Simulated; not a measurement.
# Optical response of ZnO

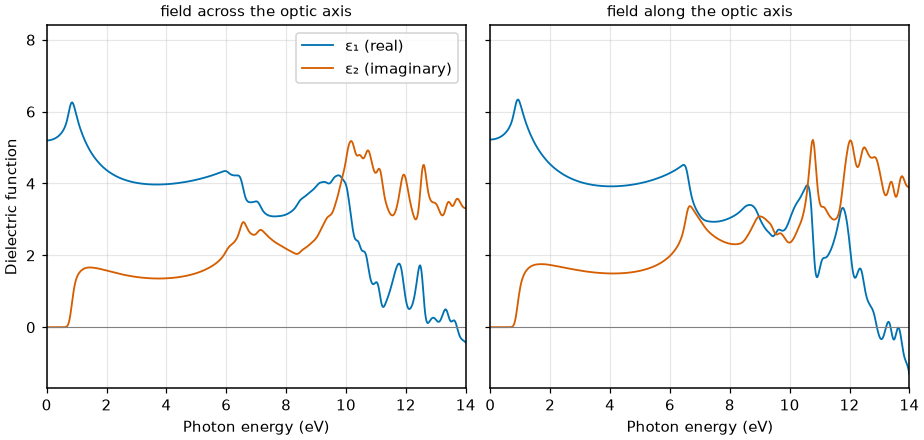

Zincite (ZnO), space group P6₃mc (No. 186), a = 3.249 Å and c = 5.206 Å. The program computed the response with PBE, for independent particles, on a mesh of 12 × 12 × 7 k-points with the bands interpolated in between, with Gaussian lines of 0.17 eV full width.

The curve of ε₁ starts from ε∞ = 5.20 with the field across the optic axis, which gives a refractive index of 2.28 for light well below the gap. ε₂ is largest at 10.2 eV, where it reaches 5.18, with further clear peaks at 6.6, 11.9 and 12.6 eV. ε₁ turns negative at 13.7 eV. With the field along the optic axis, ε₁ starts from 5.22 (an index of 2.28). ε₂ is largest at 10.8 eV (5.21) and almost as large at 12.0 eV, with further clear peaks at 12.5 and 13.8 eV. The smallest vertical gap is 0.80 eV.

Excitons are missing, so measured absorption is stronger near its onset. Local fields are left out too. PBE as a rule gives too small a gap, so direct absorption probably starts at a higher energy in the real crystal.

Cost of the run (SCF, optical response and bands, PBE, ZnO, 4 atoms, k-mesh 8×8×5, cutoff 420 eV, dense mesh 12×12×7): 57 s of wall time on 4 threads of Intel Xeon at 2.50GHz (Skylake/Cascade Lake), shared host.
